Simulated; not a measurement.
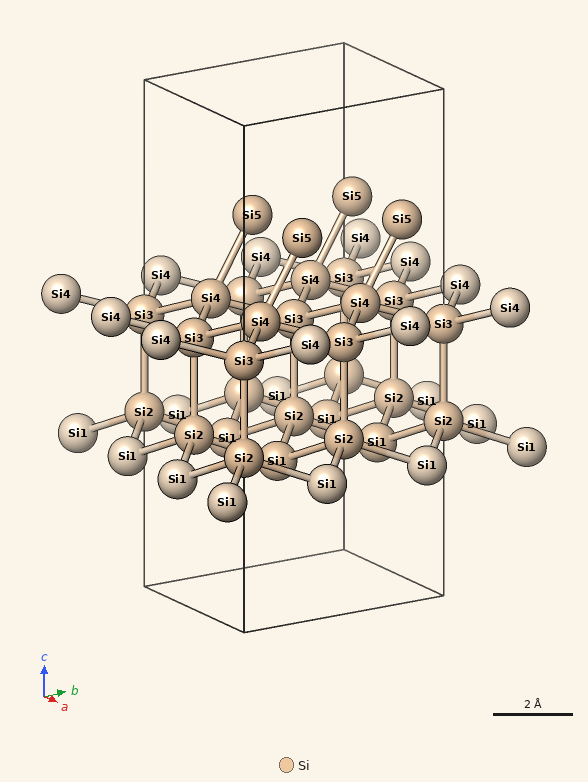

*The starting structure (ball-and-stick view of the 2 × 2 repeat of the cell, with the vacuum cut short, seen slightly off an axis; neighbours outside the cell are drawn fainter; atoms are numbered from 1 in the order of the input). An atom can appear more than once, as a periodic image.*

Near neighbours in the periodic cell (some may lie outside the picture): Si has 3 Si at 2.37 Å; Si has 4 Si at 2.33 to 2.50 Å; Si has 1 Si at 2.37 Å.

Si: geometry relaxation (part 1 of 2)

System: Si (slab, 5 atoms in the cell).
Method: DFT PBE, scalar-relativistic, plane waves, PAW, PAW set soft_1, spin-polarised.

The structure derives from an entry of the Crystallography Open Database. The input holds or restrains some coordinates. Forces given for the steps count only the free coordinates. Figures and captions count atoms from 1; the log counts them from 0 in places.

**The input**
```yaml
crystal:
  lattice:
    - [3.8675355481, 0.0, 0.0]
    - [-1.9337677741, 3.3493840347, 0.0]
    - [0.0, 0.0, 19.4372968034]
  atoms:
    - { symbol: Si, position: [0.3333333333, 0.6666666667, 0.2057899326] }
    - { symbol: Si, position: [0.0, 0.0, 0.2464055283] }
    - { symbol: Si, position: [0.0, 0.0, 0.3748662348] }
    - { symbol: Si, position: [0.6666666667, 0.3333333333, 0.4083539436] }
    - { symbol: Si, position: [0.8333333333, 0.6666666667, 0.5158644495], spin: 2.0 }
basis:
  ecutwfc: 420
kpoints:
  mp_grid: { grid: [9, 9, 1] }
hamiltonian:
  xc: pbe
  pseudopotentials: { kind: paw, paw: { folder: soft_1 } }
scf:
  occupations: { method: gaussian, width: 0.05 }
output:
  forces: true
  eigenvalues: true
  populations: true
magnetization:
  spin_polarized: true
relax:
  adjacent_minimum: "off"
  f_tol: 0.025
  max_steps: 16
  constraints: [{ sites: [0, 1, 2, 3] }, { sites: [4], fix: xy }]
efield:
  axis: 3
  dipole_correction: true
  ramp_width: 0.04
```

Launched with:
```bash
dft run input.yaml --threads 1 --pin off --max-ram 3072MiB --backend cpu --events-out ev --progress --plain --runs-dir out
```

**What the program printed**
```
Engine: dft, aarch64-unknown-linux-gnu
Pseudopotentials: kind: paw
Pseudopotential: Si, paw, valence charge 4, recommended cutoff 420 eV (normal), [file]
Functional definition: PBE
  parameter kappa = 0.804
  parameter beta = 0.06672455060314922
  exchange = pbe_x(kappa = kappa, mu = beta*pi^2/3)
  correlation = pbe_c(beta = beta)
Crystal: 5 atoms, lattice volume = 251.788 Å³
Basis set: ecut = 420 eV, 4949 PW (Γ), exchange–correlation on 54×54×270 points (8 copies of the dense FFT grid, shifted against one another)
Bands: 16, of which v1, the nominal top of the filled ones, is band 10 counted from 1 (9 counted from 0)
Symmetry: 2 space group operations
k-points: 25 of 81 (time reversal used)
Non-local potential: Si, projectors of the file, l = 0: 2, l = 1: 2, l = 2: 1
PAW form: soft (Blöchl's): semilocal exchange-correlation on the pseudo side does not see the compensation charge
PAW one-centre angular grid: Si, 110 points (default); XC on 64 Gauss nodes
Initial density: superposition of atomic densities (neutral atoms: chi_scale 0, normalization atom)
Starting moments: Σ|m| = 2 μB on 1 of 5 sites
Initial wavefunctions: pseudopotential atomic-orbital guess
Functional: x = pbe(κ = 0.804, μ = 0.2195149727645171), c = pbe(β = 0.06672455060314922)
SCF iter   1: F=—  HF=-3175.752794 eV  |F-HF|=—  |Δ(HF+E_count)|=         —  Δρ=1.77e-2 (↑1.77e-2 ↓1.43e-2)  dr2=5.93e0  dr2_m=2.11e-1  M=0.531 μB ∫|m|=0.766 μB  β_m=0.30  ethr=3.10e-3  p=-0.000 e·Å  D=-1.13e-7 V/Å  ΔV_dip=0.00 eV  dr2_dipole=1.91e0  V_vac-E_F(+/−)=6.04/6.04 eV  ⟨swp⟩=11.4  Hψ=7524  notcnv=0
efield: sawtooth ramp at fractional position 0.8408 (placed from the atoms, in the widest stretch of the axis that holds none; the zero of the levels goes with the place), width 0.0400; the density the first Hamiltonian is built on has a dipole p = -0.000 e·Å; the dipole correction subtracts the counter field D = -1.13e-7 V/Å, which shifts the + side's vacuum level by +0.00 eV against the − side's; the planar-averaged density in the ramp window peaks in size at 1.5e-7 e/Å³
preconditioner: auto → LDOS  [metal: Δε(μ)=0.029 eV  Ē_g=7.414 eV  σ=0.050 eV  W_gap=0.32  n_scr=10 (ndim 8)  ℏωp=10.5 eV  f_vac=0.458  D(μ)=2.63/eV (n_scr^D=8)]
spin=Collinear: LDOS preconditioning applied to the charge; magnetization (m = ρ↑ − ρ↓) channel mixes plain (no charge-response kernel on spin).
SCF iter   2: F=—  HF=-3175.563695 eV  |F-HF|=—  |Δ(HF+E_count)|=   1.89e-1  Δρ=1.27e-2 (↑1.27e-2 ↓1.01e-2)  dr2=3.04e0  dr2_m=1.14e-1  M=0.484 μB ∫|m|=0.728 μB  β_m=0.30  ethr=3.10e-3  p=0.013 e·Å  D=9.17e-3 V/Å  ΔV_dip=-0.18 eV  dr2_dipole=9.01e-1  V_vac-E_F(+/−)=5.65/5.83 eV  ⟨swp⟩=1.4  Hψ=1227  notcnv=0  defer=15  κ⁻¹=1.0e0(r=1)
SCF iter   3: F=—  HF=-3175.328761 eV  |F-HF|=—  |Δ(HF+E_count)|=   2.35e-1  Δρ=5.26e-3 (↑5.26e-3 ↓5.25e-3)  dr2=2.22e-1  dr2_m=5.40e-2  M=0.514 μB ∫|m|=0.716 μB  β_m=0.30  ethr=3.10e-3  p=0.039 e·Å  D=2.80e-2 V/Å  ΔV_dip=-0.54 eV  dr2_dipole=9.74e-2  V_vac-E_F(+/−)=4.73/5.28 eV  ⟨swp⟩=3.8  Hψ=1703  notcnv=0  defer=22  κ⁻¹=1.2e-3(r=2)
SCF iter   4: F=—  HF=-3175.390258 eV  |F-HF|=—  |Δ(HF+E_count)|=   6.15e-2  Δρ=4.79e-3 (↑4.79e-3 ↓3.92e-3)  dr2=1.14e-1  dr2_m=3.66e-2  M=0.393 μB ∫|m|=0.628 μB  β_m=0.30  ethr=1.11e-3  p=0.028 e·Å  D=1.99e-2 V/Å  ΔV_dip=-0.39 eV  dr2_dipole=4.96e-3  V_vac-E_F(+/−)=4.91/5.30 eV  ⟨swp⟩=1.8  Hψ=1244  notcnv=0  defer=68  κ⁻¹=1.1e-3(r=3)
SCF iter   5: F=—  HF=-3175.418749 eV  |F-HF|=—  |Δ(HF+E_count)|=   2.85e-2  Δρ=3.40e-3 (↑3.40e-3 ↓3.18e-3)  dr2=4.39e-3  dr2_m=2.45e-2  M=0.291 μB ∫|m|=0.556 μB  β_m=0.30  ethr=5.71e-4  p=0.021 e·Å  D=1.54e-2 V/Å  ΔV_dip=-0.30 eV  dr2_dipole=8.06e-5  V_vac-E_F(+/−)=4.75/5.05 eV  ⟨swp⟩=2.6  Hψ=1126  notcnv=0  defer=71  κ⁻¹=3.5e-5(r=4)
SCF iter   6: F=—  HF=-3175.444981 eV  |F-HF|=—  |Δ(HF+E_count)|=   2.62e-2  Δρ=2.61e-3 (↑2.57e-3 ↓2.61e-3)  dr2=6.29e-3  dr2_m=1.51e-2  M=0.260 μB ∫|m|=0.505 μB  β_m=0.30  ethr=2.19e-5  p=0.019 e·Å  D=1.38e-2 V/Å  ΔV_dip=-0.27 eV  dr2_dipole=3.83e-3  V_vac-E_F(+/−)=4.70/4.97 eV  ⟨swp⟩=2.1  Hψ=1309  notcnv=0  defer=70  κ⁻¹=2.6e-5(r=5)
SCF iter   7: F=—  HF=-3175.461539 eV  |F-HF|=—  |Δ(HF+E_count)|=   1.66e-2  Δρ=2.09e-3 (↑2.09e-3 ↓2.09e-3)  dr2=8.30e-4  dr2_m=1.00e-2  M=0.216 μB ∫|m|=0.451 μB  β_m=0.30  ethr=2.19e-5  p=0.015 e·Å  D=1.06e-2 V/Å  ΔV_dip=-0.21 eV  dr2_dipole=4.91e-4  V_vac-E_F(+/−)=4.71/4.92 eV  ⟨swp⟩=2.3  Hψ=984  notcnv=0  defer=70  κ⁻¹=4.6e-6(r=6)
SCF iter   8: F=—  HF=-3175.473020 eV  |F-HF|=—  |Δ(HF+E_count)|=   1.15e-2  Δρ=1.77e-3 (↑1.76e-3 ↓1.77e-3)  dr2=4.31e-4  dr2_m=7.18e-3  M=0.162 μB ∫|m|=0.399 μB  β_m=0.47  ethr=4.15e-6  p=0.013 e·Å  D=9.24e-3 V/Å  ΔV_dip=-0.18 eV  dr2_dipole=1.98e-4  V_vac-E_F(+/−)=4.71/4.89 eV  ⟨swp⟩=2.1  Hψ=1165  notcnv=0  defer=70
Mixer restart at iter 8: flushing history
spin-set hold released at iteration 8 (site moments contracting): the magnetisation degrees of freedom join the quasi-Newton model from the next iteration; the mixer history was flushed
SCF iter   9: F=—  HF=-3175.486075 eV  |F-HF|=—  |Δ(HF+E_count)|=   1.31e-2  Δρ=1.37e-3 (↑1.35e-3 ↓1.37e-3)  dr2=6.74e-4  dr2_m=4.23e-3  M=0.087 μB ∫|m|=0.329 μB  β_m=0.64  ethr=2.16e-6  p=0.013 e·Å  D=9.02e-3 V/Å  ΔV_dip=-0.18 eV  dr2_dipole=2.53e-4  V_vac-E_F(+/−)=4.71/4.88 eV  ⟨swp⟩=2.0  Hψ=1276  notcnv=0  defer=70
density mixer auto → msr1: a metal under ldos (density of states about μ 0.90 of a free-electron gas's, 10 screened modes)
SCF iter  10: F=—  HF=-3175.503375 eV  |F-HF|=—  |Δ(HF+E_count)|=   1.73e-2  Δρ=3.05e-4 (↑2.80e-4 ↓3.05e-4)  dr2=2.87e-4  dr2_m=1.72e-4  M=-0.081 μB ∫|m|=0.155 μB  β_m=0.66  ethr=2.16e-6  p=0.011 e·Å  D=8.26e-3 V/Å  ΔV_dip=-0.16 eV  dr2_dipole=1.05e-4  V_vac-E_F(+/−)=4.72/4.88 eV  ⟨swp⟩=3.3  Hψ=2058  notcnv=0  defer=71
SCF iter  11: F=—  HF=-3175.503777 eV  |F-HF|=—  |Δ(HF+E_count)|=   4.02e-4  Δρ=1.37e-4 (↑1.37e-4 ↓1.30e-4)  dr2=3.15e-5  dr2_m=3.88e-5  M=-0.070 μB ∫|m|=0.153 μB  β_m=0.83  ethr=1.44e-6  p=0.012 e·Å  D=8.44e-3 V/Å  ΔV_dip=-0.16 eV  dr2_dipole=1.23e-5  V_vac-E_F(+/−)=4.71/4.87 eV  ⟨swp⟩=2.3  Hψ=1461  notcnv=0  defer=71
SCF iter  12: F=—  HF=-3175.504002 eV  |F-HF|=—  |Δ(HF+E_count)|=   2.26e-4  Δρ=7.21e-5 (↑7.21e-5 ↓7.08e-5)  dr2=6.11e-6  dr2_m=1.13e-5  M=-0.068 μB ∫|m|=0.136 μB  β_m=0.91  ethr=7.81e-8  p=0.012 e·Å  D=8.47e-3 V/Å  ΔV_dip=-0.16 eV  dr2_dipole=4.02e-7  V_vac-E_F(+/−)=4.71/4.87 eV  ⟨swp⟩=17.0  Hψ=6046  notcnv=0
SCF iter  13: F=—  HF=-3175.504071 eV  |F-HF|=—  |Δ(HF+E_count)|=   6.91e-5  Δρ=5.67e-5 (↑5.67e-5 ↓5.32e-5)  dr2=2.30e-6  dr2_m=6.90e-6  M=-0.066 μB ∫|m|=0.123 μB  β_m=0.96  ethr=3.06e-8  p=0.012 e·Å  D=8.50e-3 V/Å  ΔV_dip=-0.17 eV  dr2_dipole=5.90e-7  V_vac-E_F(+/−)=4.71/4.87 eV  ⟨swp⟩=8.2  Hψ=4499  notcnv=0
SCF iter  14: F=—  HF=-3175.504147 eV  |F-HF|=—  |Δ(HF+E_count)|=   7.62e-5  Δρ=4.19e-5 (↑4.19e-5 ↓4.10e-5)  dr2=1.57e-6  dr2_m=3.88e-6  M=-0.061 μB ∫|m|=0.104 μB  β_m=0.98  ethr=1.15e-8  p=0.012 e·Å  D=8.53e-3 V/Å  ΔV_dip=-0.17 eV  dr2_dipole=5.55e-7  V_vac-E_F(+/−)=4.71/4.87 eV  ⟨swp⟩=9.1  Hψ=4596  notcnv=0
SCF iter  15: F=—  HF=-3175.504208 eV  |F-HF|=—  |Δ(HF+E_count)|=   6.05e-5  Δρ=2.62e-5 (↑2.49e-5 ↓2.62e-5)  dr2=1.58e-6  dr2_m=1.38e-6  M=-0.049 μB ∫|m|=0.080 μB  β_m=0.99  ethr=7.83e-9  p=0.012 e·Å  D=8.65e-3 V/Å  ΔV_dip=-0.17 eV  dr2_dipole=1.92e-7  V_vac-E_F(+/−)=4.70/4.87 eV  ⟨swp⟩=9.5  Hψ=4626  notcnv=0
SCF iter  16: F=—  HF=-3175.504236 eV  |F-HF|=—  |Δ(HF+E_count)|=   2.80e-5  Δρ=1.43e-5 (↑1.43e-5 ↓1.29e-5)  dr2=3.35e-7  dr2_m=3.88e-7  M=-0.038 μB ∫|m|=0.061 μB  β_m=0.99  ethr=7.83e-9  p=0.012 e·Å  D=8.68e-3 V/Å  ΔV_dip=-0.17 eV  dr2_dipole=1.25e-8  V_vac-E_F(+/−)=4.70/4.87 eV  ⟨swp⟩=8.9  Hψ=4587  notcnv=0
SCF iter  17: F=—  HF=-3175.504252 eV  |F-HF|=—  |Δ(HF+E_count)|=   1.57e-5  Δρ=8.51e-6 (↑8.03e-6 ↓8.51e-6)  dr2=1.19e-6  dr2_m=1.35e-7  M=-0.025 μB ∫|m|=0.038 μB  β_m=0.63  ethr=1.68e-9  p=0.012 e·Å  D=8.75e-3 V/Å  ΔV_dip=-0.17 eV  dr2_dipole=7.34e-7  V_vac-E_F(+/−)=4.70/4.87 eV  ⟨swp⟩=9.3  Hψ=4615  notcnv=0  recentre
SCF iter  18: F=—  HF=-3175.504252 eV  |F-HF|=—  |Δ(HF+E_count)|=   1.96e-7  Δρ=5.84e-6 (↑5.74e-6 ↓5.84e-6)  dr2=7.23e-8  dr2_m=7.30e-8  M=-0.024 μB ∫|m|=0.038 μB  β_m=0.90  ethr=1.68e-9  p=0.012 e·Å  D=8.72e-3 V/Å  ΔV_dip=-0.17 eV  dr2_dipole=1.92e-8  V_vac-E_F(+/−)=4.70/4.87 eV  ⟨swp⟩=3.3  Hψ=2157  notcnv=0
SCF iter  19: F=—  HF=-3175.504256 eV  |F-HF|=—  |Δ(HF+E_count)|=   4.60e-6  Δρ=4.03e-6 (↑3.57e-6 ↓4.03e-6)  dr2=3.19e-7  dr2_m=2.94e-8  M=-0.015 μB ∫|m|=0.023 μB  β_m=0.95  ethr=3.61e-10  p=0.012 e·Å  D=8.75e-3 V/Å  ΔV_dip=-0.17 eV  dr2_dipole=2.08e-7  V_vac-E_F(+/−)=4.70/4.87 eV  ⟨swp⟩=8.3  Hψ=4506  notcnv=0  recentre
SCF iter  20: F=—  HF=-3175.504258 eV  |F-HF|=—  |Δ(HF+E_count)|=   1.12e-6  Δρ=2.85e-6 (↑2.53e-6 ↓2.85e-6)  dr2=1.09e-7  dr2_m=1.44e-8  M=-0.011 μB ∫|m|=0.016 μB  β_m=0.96  ethr=3.61e-10  p=0.012 e·Å  D=8.75e-3 V/Å  ΔV_dip=-0.17 eV  dr2_dipole=7.00e-8  V_vac-E_F(+/−)=4.70/4.87 eV  ⟨swp⟩=6.8  Hψ=3783  notcnv=0
SCF iter  21: F=—  HF=-3175.504258 eV  |F-HF|=—  |Δ(HF+E_count)|=   8.18e-7  Δρ=1.39e-6 (↑1.15e-6 ↓1.39e-6)  dr2=3.47e-8  dr2_m=3.28e-9  M=-0.005 μB ∫|m|=0.008 μB  β_m=0.98  ethr=3.61e-10  p=0.012 e·Å  D=8.75e-3 V/Å  ΔV_dip=-0.17 eV  dr2_dipole=2.17e-8  V_vac-E_F(+/−)=4.70/4.87 eV  ⟨swp⟩=7.2  Hψ=3829  notcnv=0
SCF iter  22: F=-3175.504259 eV  HF=-3175.504259 eV  |F-HF|=2.71e-8  |Δ(HF+E_count)|=   2.37e-7  Δρ=5.92e-7 (↑4.12e-7 ↓5.92e-7)  dr2=1.75e-8  dr2_m=3.59e-10  M=-0.002 μB ∫|m|=0.003 μB  ethr=1.73e-10  p=0.012 e·Å  D=8.75e-3 V/Å  ΔV_dip=-0.17 eV  dr2_dipole=1.13e-8  V_vac-E_F(+/−)=4.70/4.87 eV  ⟨swp⟩=6.1  Hψ=3739  notcnv=0
WARN: the starting moments were not kept: the SCF closed with an absolute magnetisation of 2.6e-3 μB, where they sum to 2 μB in size (1 site). That is at most 0.1 of that sum. Measured as dr2_m measures the in/out step, that magnetisation stands 6.4e-7 eV from none, at or under the dr2_threshold of 1.6e-5 eV: it is no larger than a step whose dr2_m would equal this threshold. The system may hold no moment; this SCF shows only that its start led to no more than that. To try another start: raise the starting moments (crystal.atoms[].spin, magnetization.per_species, magnetization.initial_magnetization, or on a non-collinear deck that types none of these the spinor_matrix: blocks that start its atoms; where the total moment is fixed, keep their sum and leave initial_magnetization as it is; typed ones take the place of any that the run laid by itself, positive ones on a crystal's lanthanoids without a Hubbard term where scf.initial_density.shell_occupations: [] is typed) or, if the notice of its spin-set hold's release reads "site moments contracting" or "site moments show no strong build", lengthen the hold (scf.mixing.spin_hold: { on: { confirm: 4 } }). Each may lead to a state that holds a moment. A second SCF, from the converged charge density, with the starting moments and any scf.initial_density.shell_occupations laid on it anew, would have followed, and was not run: the deck does not ask for one (magnetization.retry_lost_moments is false, the default). To let it run, set magnetization.retry_lost_moments: true and run the deck again, where that key's refused combinations let it; where memory then withholds it, that run's warning says so.
SCF 1 converged in 22 iterations: F = -3175.504259 eV  dr2 = 1.75e-8
  greatest PAW one-centre occupation: 0.735 electrons in one spin orbital (limit 2), on the Si atom at site 4 (counted from 0), in its partial waves of l = 0
relax step   1: F+E_penalty+E_count = -3175.50425855 eV  Δ(F+E_penalty+E_count) = +0.000e0 eV  max|allowed force component| = 6.205e-2 eV/Å  Δτ_max = 0.0000 Å  (22 SCF iters, dr2 threshold 1.56e-5 eV, accepted)
Initial density: handed on by an earlier stage of this run
Starting moments: Σ|m| = 2 μB on 1 of 5 sites; this step starts from the density that it was given
Initial wavefunctions: those handed on with the density
iter 1 solved again at ethr=7.93e-7 eV; its pass at ethr=3.10e-3 eV (dr2=1.59e-4 eV) is discarded
```

Run time: a run of the PBE relaxation behind this (5 atoms in its input) took 2.8 min of wall time on one thread of AMD EPYC 7R43 (Zen 3), with a peak memory of 0.58 GiB. The host was shared, so the time is rough. The program was a development build.
